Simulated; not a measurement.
# Relaxation around a Be vacancy in Be₃N₂

A Be vacancy in Be₃N₂, a crystal with space group P6₃/mmc: charge state −2, in a supercell of 119 atoms. The atoms were relaxed with PBEsol.

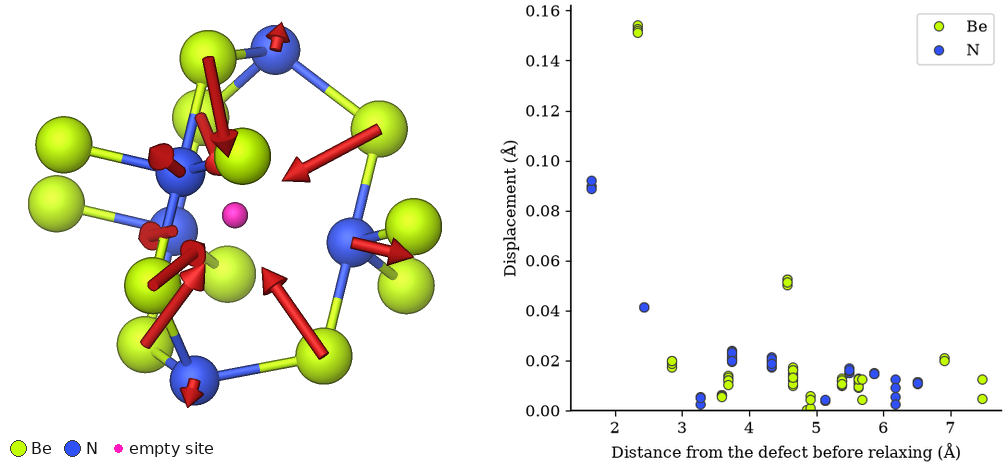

Left: the surroundings of the defect before relaxing, with arrows 10 times as long as the displacements. Right: how far each atom moves.

The nearest neighbours of the empty site are three N. Their distance from it grows from 1.64 to 1.73 Å on average. The largest displacement is 0.15 Å; beyond 4.9 Å, half the shortest distance between a defect and its periodic image, no atom moves by more than 0.03 Å.

Run time: 67 s on 4 threads of Arm Neoverse V1, shared host (relaxation of atoms, PBEsol, Be71N48, 119 atoms, charge -2, k-mesh 1×1×1, cutoff 420 eV).
